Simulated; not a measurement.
# MnCu2SiSe4: paramagnetic NMR shifts

How far does Mn shift the 29Si, 77Se and 63Cu resonances of MnCu2SiSe4 at 320 K?

Calculated with an electronic-structure code; DFT, PBEsol+U, plane-wave PAW, default files (PAW set soft_2), collinear spin, scalar-relativistic.

**1. The structure**

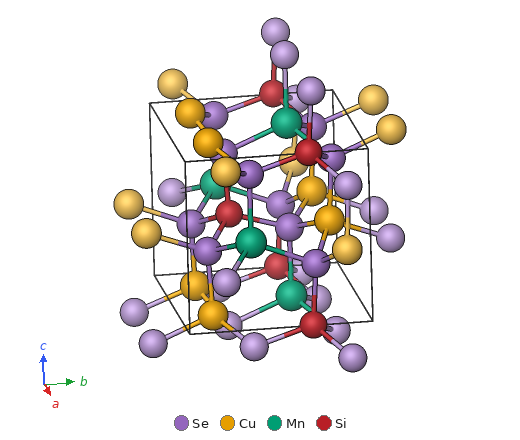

Start, viewed slightly off an axis; selenium purple, copper orange, manganese teal, silicon red. Some periodic images of atoms are drawn too.

The cell is a computed entry of the Materials Project; it need not be the form that is stable at ambient conditions. The atoms were relaxed beforehand at this level of theory at fixed cell, with all moments parallel.

**2. All moments parallel**

The hyperfine field is read from the state with all Mn moments parallel, which stands for the saturated paramagnet. A Hubbard U holds the open shell closer to the ion than the plain functional does, which changes how much spin reaches the ligands.

input.yaml reads:

```yaml
crystal:
  lattice:
    - [7.94395, 0.0, 0.0]
    - [0.0, 6.783268, 0.0]
    - [0.0, 0.0, 6.566896]
  atoms:
    - { symbol: Se, position: [0.5, 0.3020531782, 0.8580224512] }
    - { symbol: Se, position: [0.0, 0.6979468218, 0.3580224512] }
    - { symbol: Se, position: [0.7668315247, 0.8413818093, 0.8786958463] }
    - { symbol: Se, position: [0.7331684753, 0.1586181907, 0.3786958463] }
    - { symbol: Se, position: [0.2668315247, 0.1586181907, 0.3786958463] }
    - { symbol: Se, position: [0.2331684753, 0.8413818093, 0.8786958463] }
    - { symbol: Se, position: [0.5, 0.6512328659, 0.4013353083] }
    - { symbol: Se, position: [0.0, 0.3487671341, 0.9013353083] }
    - { symbol: Cu, position: [0.7484864091, 0.8248777096, 0.5129521779] }
    - { symbol: Cu, position: [0.7515135909, 0.1751222904, 0.0129521779] }
    - { symbol: Cu, position: [0.2484864091, 0.1751222904, 0.0129521779] }
    - { symbol: Cu, position: [0.2515135909, 0.8248777096, 0.5129521779] }
    - { symbol: Mn, position: [0.5, 0.6520880312, 0.0056578427], spin: 5.0 }
    - { symbol: Mn, position: [0.0, 0.3479119688, 0.5056578427], spin: 5.0 }
    - { symbol: Si, position: [0.5, 0.3248017894, 0.5041893494] }
    - { symbol: Si, position: [0.0, 0.6751982106, 1.0041893494] }
magnetization:
  spin_polarized: true
kpoints:
  mp_grid: { grid: [3, 3, 3] }
scf:
  lower_state_search: "off"
  occupations: { method: fermi_dirac, width: 0.02 }
hamiltonian:
  xc: pbesol
  hubbard: [{ species: Mn, l: d, u_eff: 3.9 }]
output:
  efg:
    contact_densities: true
    quadrupole_moments_barn: { Cu: -0.22, Mn: 0.33 }
  forces: false
  write_density: true
  write_potential: true
  elf: true
  volumetric_format: npy
```

On the command line:

```
$ dft run input.yaml --threads 4 --pin off --max-ram 8192MiB --backend cpu --events-out ev --progress --plain --runs-dir out
```

Numbers of over 12 decimals in the logs are rounded to 6 here.

The program printed:

```text
[a pick of lines, long numbers rounded; other set-up, energy and force rows are left out]
Functional definition: PBEsol
Crystal: 16 atoms, lattice volume = 353.863 Å³
Basis set: ecut = 420 eV, 6913 PW (Γ)
Symmetry: 4 space group operations
Magnetic group: BNS 31.123 (UNI 221), of the structure as read, at distance tolerance 7.1e-5 Å
k-points: 8 of 27 (time reversal used)
Functional: x = pbesol(κ = 0.804, μ = 0.123457), c = pbesol(β = 0.046)
SCF iter   1: F=—  HF=-78767.384046 eV  |F-HF|=—  |Δ(HF+E_count)|=         —  Δρ=3.31e-1 (↑1.98e-1 ↓3.31e-1)  dr2=9.80e2  dr2_m=4.54e1  M=0.830 μB ∫|m|=1.200 μB  β_m=0.30  ethr=3.10e-3  ⟨swp⟩=5.9  Hψ=8909  notcnv=0  defer=15
preconditioner: auto → Kerker (q_TF=auto, 2.561 Å⁻¹)  [metal: Δε(μ)=0.014 eV  Ē_g=8.687 eV  σ=0.020 eV  W_gap=0.17  n_scr=98 (ndim 8)  ℏωp=21.1 eV  f_vac=0.048  D(μ)=27.88/eV (n_scr^D=310)]
SCF iter   2: F=—  HF=-78772.787797 eV  |F-HF|=—  |Δ(HF+E_count)|=    5.40e0  Δρ=1.32e-1 (↑1.32e-1 ↓1.10e-1)  dr2=1.14e2  dr2_m=1.87e0  M=10.000 μB ∫|m|=10.115 μB  β_m=0.30  ethr=3.10e-3  ⟨swp⟩=4.6  Hψ=6835  notcnv=0  defer=306
preconditioner: auto → Resta (q_TF=auto, 2.561 Å⁻¹)  ε∞=4.4  [insulator: Δε(μ)=0.600 eV  Ē_g=11.386 eV  σ=0.020 eV  W_gap=1.00  n_scr=98 (ndim 8)  ℏωp=21.1 eV  f_vac=0.053  D(μ)=0.00/eV (n_scr^D=0)  ε∞_Penn≈4.4]
SCF iter   3: F=—  HF=-78736.847397 eV  |F-HF|=—  |Δ(HF+E_count)|=    3.59e1  Δρ=5.68e-2 (↑5.68e-2 ↓4.96e-2)  dr2=2.65e1  dr2_m=1.57e-1  M=10.000 μB ∫|m|=10.159 μB  β_m=0.30  ethr=3.10e-3  ⟨swp⟩=3.6  Hψ=5739  notcnv=0  defer=335
SCF iter   4: F=—  HF=-78732.059562 eV  |F-HF|=—  |Δ(HF+E_count)|=    4.79e0  Δρ=1.79e-2 (↑1.11e-2 ↓1.79e-2)  dr2=2.95e0  dr2_m=7.34e-2  M=10.000 μB ∫|m|=10.155 μB  β_m=0.30  ethr=3.10e-3  ⟨swp⟩=3.2  Hψ=4985  notcnv=0  defer=335
SCF iter   5: F=—  HF=-78732.627394 eV  |F-HF|=—  |Δ(HF+E_count)|=   5.68e-1  Δρ=2.03e-2 (↑2.03e-2 ↓1.97e-2)  dr2=3.47e0  dr2_m=1.62e-1  M=10.000 μB ∫|m|=10.126 μB  β_m=0.30  ethr=1.22e-3  ⟨swp⟩=2.6  Hψ=4851  notcnv=0  defer=342
SCF iter   6: F=—  HF=-78732.111638 eV  |F-HF|=—  |Δ(HF+E_count)|=   5.16e-1  Δρ=9.58e-3 (↑8.71e-3 ↓9.58e-3)  dr2=8.83e-1  dr2_m=7.39e-2  M=10.000 μB ∫|m|=10.139 μB  β_m=0.30  ethr=1.22e-3  ⟨swp⟩=2.5  Hψ=2834  notcnv=0  defer=342
SCF iter   7: F=—  HF=-78732.054001 eV  |F-HF|=—  |Δ(HF+E_count)|=   5.76e-2  Δρ=4.75e-3 (↑3.86e-3 ↓4.75e-3)  dr2=1.36e-1  dr2_m=3.83e-2  M=10.000 μB ∫|m|=10.140 μB  β_m=0.36  ethr=3.65e-4  ⟨swp⟩=2.1  Hψ=3336  notcnv=0  defer=341
SCF iter   8: F=—  HF=-78732.046025 eV  |F-HF|=—  |Δ(HF+E_count)|=   7.98e-3  Δρ=3.65e-3 (↑3.38e-3 ↓3.65e-3)  dr2=1.36e-1  dr2_m=1.68e-2  M=10.000 μB ∫|m|=10.143 μB  β_m=0.50  ethr=5.63e-5  ⟨swp⟩=2.8  Hψ=2817  notcnv=0  defer=341
SCF iter   9: F=—  HF=-78732.032431 eV  |F-HF|=—  |Δ(HF+E_count)|=   1.36e-2  Δρ=7.79e-4 (↑6.42e-4 ↓7.79e-4)  dr2=6.18e-3  dr2_m=4.39e-5  M=10.000 μB ∫|m|=10.148 μB  β_m=0.75  ethr=5.61e-5  ⟨swp⟩=3.1  Hψ=3136  notcnv=0  defer=341
SCF iter  10: F=—  HF=-78732.034990 eV  |F-HF|=—  |Δ(HF+E_count)|=   2.56e-3  Δρ=2.18e-4 (↑2.18e-4 ↓2.04e-4)  dr2=7.68e-4  dr2_m=2.34e-6  M=10.000 μB ∫|m|=10.148 μB  β_m=0.75  ethr=2.55e-6  ⟨swp⟩=2.2  Hψ=3689  notcnv=0  defer=338
SCF iter  11: F=—  HF=-78732.035064 eV  |F-HF|=—  |Δ(HF+E_count)|=   7.45e-5  Δρ=1.24e-4 (↑1.24e-4 ↓1.09e-4)  dr2=1.97e-4  dr2_m=1.04e-6  M=10.000 μB ∫|m|=10.147 μB  β_m=0.69  ethr=3.17e-7  ⟨swp⟩=2.4  Hψ=3568  notcnv=0  defer=338
SCF iter  12: F=—  HF=-78732.035086 eV  |F-HF|=—  |Δ(HF+E_count)|=   2.22e-5  Δρ=8.60e-5 (↑8.60e-5 ↓7.11e-5)  dr2=6.70e-5  dr2_m=2.96e-6  M=10.000 μB ∫|m|=10.148 μB  β_m=0.84  ethr=8.15e-8  ⟨swp⟩=2.1  Hψ=4061  notcnv=0  defer=338
SCF iter  13: F=—  HF=-78732.035142 eV  |F-HF|=—  |Δ(HF+E_count)|=   5.58e-5  Δρ=9.36e-6 (↑9.36e-6 ↓9.28e-6)  dr2=1.35e-6  dr2_m=4.02e-9  M=10.000 μB ∫|m|=10.148 μB  β_m=0.85  ethr=2.77e-8  ⟨swp⟩=2.0  Hψ=2999  notcnv=0  defer=338
SCF iter  14: F=—  HF=-78732.035144 eV  |F-HF|=—  |Δ(HF+E_count)|=   1.68e-6  Δρ=6.53e-6 (↑6.53e-6 ↓6.40e-6)  dr2=5.04e-7  dr2_m=2.66e-9  M=10.000 μB ∫|m|=10.148 μB  β_m=0.92  ethr=5.59e-10  ⟨swp⟩=2.0  Hψ=3694  notcnv=0  defer=338
SCF iter  15: F=-78732.035144 eV  HF=-78732.035144 eV  |F-HF|=1.63e-8  |Δ(HF+E_count)|=   2.26e-7  Δρ=1.46e-6 (↑1.21e-6 ↓1.46e-6)  dr2=2.80e-8  dr2_m=1.63e-10  M=10.000 μB ∫|m|=10.148 μB  ethr=4.13e-11  ⟨swp⟩=9.2  Hψ=10653  notcnv=0
SCF 1 converged in 15 iterations: F = -78732.035144 eV  dr2 = 2.80e-8
SCF converged after 15 iterations
Magnetization: 10.0000 μB (126.0000 up, 116.0000 down)
Absolute magnetization: 10.1516 μB (∫|ρ↑−ρ↓|, with the PAW one-centre terms)
Per-site moments (μB) at R_I (Å): [(0.00298509, 0.960590), (0.00298509, 0.960590), (0.0028413, 0.956859), (0.0028413, 0.956859), (0.0028413, 0.956859), (0.0028413, 0.956859), (0.00241243, 0.954935), (0.00241243, 0.954935), (0.021817, 0.990730), (0.021817, 0.990730), (0.021817, 0.990730), (0.021817, 0.990730), (4.411077, 1.057934), (4.411077, 1.057934), (0.015911, 0.954935), (0.015911, 0.954935)]
Free energy (F): -78732.035144 eV
Fermi energy:    8.712547 eV
--- PAW observables at the nuclei: V_zz in 10²¹ V/m², potentials from the cell's mean, atoms counted from 1 ---
  atom   1  Se V_zz =   +25.108786   η = 0.0171   by run symmetry: allowed
            electrostatic potential = -4709.320348 V   contact ρ = 262390.221823 e/Å³   contact ρ_s (e/Å³): all electrons +0.488562, valence +0.478828
  atom   2  Se V_zz =   +25.108786   η = 0.0171   by run symmetry: allowed
            electrostatic potential = -4709.320348 V   contact ρ = 262390.221823 e/Å³   contact ρ_s (e/Å³): all electrons +0.488562, valence +0.478828
  atom   3  Se V_zz =   +22.375225   η = 0.0196   by run symmetry: allowed
            electrostatic potential = -4709.278043 V   contact ρ = 262391.623077 e/Å³   contact ρ_s (e/Å³): all electrons +0.711671, valence +0.696809
  atom   4  Se V_zz =   +22.375225   η = 0.0196   by run symmetry: allowed
            electrostatic potential = -4709.278043 V   contact ρ = 262391.623077 e/Å³   contact ρ_s (e/Å³): all electrons +0.711671, valence +0.696809
  atom   5  Se V_zz =   +22.375225   η = 0.0196   by run symmetry: allowed
            electrostatic potential = -4709.278043 V   contact ρ = 262391.623077 e/Å³   contact ρ_s (e/Å³): all electrons +0.711671, valence +0.696809
  atom   6  Se V_zz =   +22.375225   η = 0.0196   by run symmetry: allowed
            electrostatic potential = -4709.278043 V   contact ρ = 262391.623077 e/Å³   contact ρ_s (e/Å³): all electrons +0.711671, valence +0.696809
  atom   7  Se V_zz =   +23.104500   η = 0.1746   by run symmetry: allowed
            electrostatic potential = -4709.289127 V   contact ρ = 262391.326521 e/Å³   contact ρ_s (e/Å³): all electrons +0.701351, valence +0.687765
  atom   8  Se V_zz =   +23.104500   η = 0.1746   by run symmetry: allowed
            electrostatic potential = -4709.289127 V   contact ρ = 262391.326521 e/Å³   contact ρ_s (e/Å³): all electrons +0.701351, valence +0.687765
  atom   9  Cu V_zz =    -1.375376   η = 0.8032   by run symmetry: allowed   C_q = +7.3164 MHz
            electrostatic potential = -3754.670412 V   contact ρ = 147243.650356 e/Å³   contact ρ_s (e/Å³): all electrons +0.311387, valence +0.364386
  atom  10  Cu V_zz =    -1.375376   η = 0.8032   by run symmetry: allowed   C_q = +7.3164 MHz
            electrostatic potential = -3754.670412 V   contact ρ = 147243.650356 e/Å³   contact ρ_s (e/Å³): all electrons +0.311387, valence +0.364386
  atom  11  Cu V_zz =    -1.375376   η = 0.8032   by run symmetry: allowed   C_q = +7.3164 MHz
            electrostatic potential = -3754.670412 V   contact ρ = 147243.650356 e/Å³   contact ρ_s (e/Å³): all electrons +0.311387, valence +0.364386
  atom  12  Cu V_zz =    -1.375376   η = 0.8032   by run symmetry: allowed   C_q = +7.3164 MHz
            electrostatic potential = -3754.670412 V   contact ρ = 147243.650356 e/Å³   contact ρ_s (e/Å³): all electrons +0.311387, valence +0.364386
  atom  13  Mn V_zz =    +1.312461   η = 0.2877   by run symmetry: allowed   C_q = +10.4726 MHz
            electrostatic potential = -3026.195852 V   contact ρ = 87584.051873 e/Å³   contact ρ_s (e/Å³): all electrons -1.986393, valence +7.557795
  atom  14  Mn V_zz =    +1.312461   η = 0.2877   by run symmetry: allowed   C_q = +10.4726 MHz
            electrostatic potential = -3026.195852 V   contact ρ = 87584.051873 e/Å³   contact ρ_s (e/Å³): all electrons -1.986393, valence +7.557795
  atom  15  Si V_zz =    +0.304169   η = 0.5668   by run symmetry: allowed
            electrostatic potential = -1357.602540 V   contact ρ = 12762.912000 e/Å³   contact ρ_s (e/Å³): all electrons +0.220137, valence +0.222519
  atom  16  Si V_zz =    +0.304169   η = 0.5668   by run symmetry: allowed
            electrostatic potential = -1357.602540 V   contact ρ = 12762.912000 e/Å³   contact ρ_s (e/Å³): all electrons +0.220137, valence +0.222519
--- Band table (eV; the first three rows and the last of 16) ---
  k-point 0 ↑: bands = ["-102.9755", "-102.9755", "-102.9755", "-102.9755", "-73.9348", "-73.9348", "-60.5550", "-60.5550", "-60.5549", "-60.5549", "-60.5382", "-60.5382", "-60.5381", "-60.5381", "-60.4904", "-60.4904", "-60.4903", "-60.4903", "-42.8275", "-42.8275", "-42.7809", "-42.7809", "-42.7768", "-42.7768", "-39.5508", "-39.5508", "-39.5505", "-39.5505", "-39.5490", "-39.5490", "-39.5225", "-39.5225", "-39.517 [...]
  k-point 1 ↑: bands = ["-102.9755", "-102.9755", "-102.9755", "-102.9755", "-73.9348", "-73.9348", "-60.5550", "-60.5550", "-60.5549", "-60.5549", "-60.5382", "-60.5382", "-60.5381", "-60.5381", "-60.4904", "-60.4904", "-60.4903", "-60.4903", "-42.8275", "-42.8275", "-42.7809", "-42.7809", "-42.7768", "-42.7768", "-39.5508", "-39.5508", "-39.5505", "-39.5505", "-39.5490", "-39.5490", "-39.5225", "-39.5225", "-39.517 [...]
  k-point 2 ↑: bands = ["-102.9755", "-102.9755", "-102.9755", "-102.9755", "-73.9348", "-73.9348", "-60.5550", "-60.5550", "-60.5549", "-60.5549", "-60.5382", "-60.5382", "-60.5381", "-60.5381", "-60.4904", "-60.4904", "-60.4903", "-60.4903", "-42.8275", "-42.8275", "-42.7809", "-42.7809", "-42.7768", "-42.7768", "-39.5508", "-39.5508", "-39.5505", "-39.5505", "-39.5490", "-39.5490", "-39.5225", "-39.5225", "-39.517 [...]
  k-point 7 ↓: bands = ["-102.9525", "-102.9525", "-102.9524", "-102.9524", "-69.1018", "-69.1018", "-60.5337", "-60.5337", "-60.5336", "-60.5336", "-60.5146", "-60.5146", "-60.5146", "-60.5146", "-60.4675", "-60.4675", "-60.4675", "-60.4675", "-39.5492", "-39.5492", "-39.5488", "-39.5488", "-39.5478", "-39.5477", "-39.5214", "-39.5214", "-39.5177", "-39.5177", "-39.5151", "-39.5151", "-39.5148", "-39.5148", "-39.511 [...]
Occupation matrices written to <dir>
```

Elapsed: 47 s, on 4 threads of Arm Neoverse V2, shared host; peak memory 1.8 GiB; 3 min of CPU time.

The cell holds 10.00 μB on 2 Mn, so S = 2.50. The contact field is B = (2μ₀/3) μB ρ_s, 7.769 T for 1 e/Å³, and A_iso = γB/(2πS) sums over all ions. The valence part leaves out the polarisation of the shells that the files keep in the core (H has none; for Li and Na most or all inner electrons count as valence):

```
 site  atom  atoms in cell                            links to Mn  field (T)  valence part (T)  A_iso (MHz)
   Si    15              2         4 Mn through links of 107° (4)       1.71              1.73        -5.79
Se(1)     1              2               bonded to 1 Mn at 2.56 Å       3.80              3.72         12.4
Se(2)     3              4               bonded to 1 Mn at 2.61 Å       5.53              5.41         18.0
Se(3)     7              2               bonded to 1 Mn at 2.60 Å       5.45              5.34         17.8
   Cu     9              4  4 Mn through links of 100 to 108° (4)       2.42              2.83         10.9
```

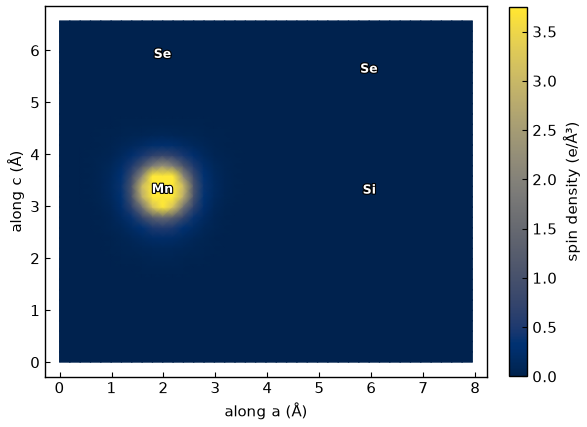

Spin density in the ac plane at fractional y = 0.325, with atoms of Se and Mn and Si within 0.2 Å of it. The map starts off the cell's origin, so that atoms lie inside it.

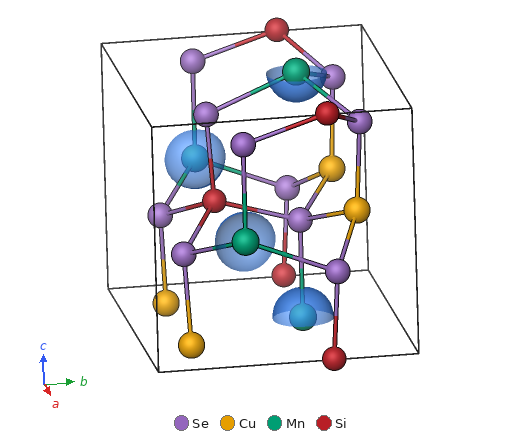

Surface of spin density = 0.46 e/Å³, which holds about 70 % of the integral of its size.

[end of part 1 of 2]

[Logs are printed without paths, hosts, clocks, repeated set-up lines and the standing remarks that a program may print on its own settings, such as how far it seeks lower states.]

[Hosts, paths, dates, database ids (printed as entryN), source tags and the programs' standing remarks are cut or masked in the printed files.]
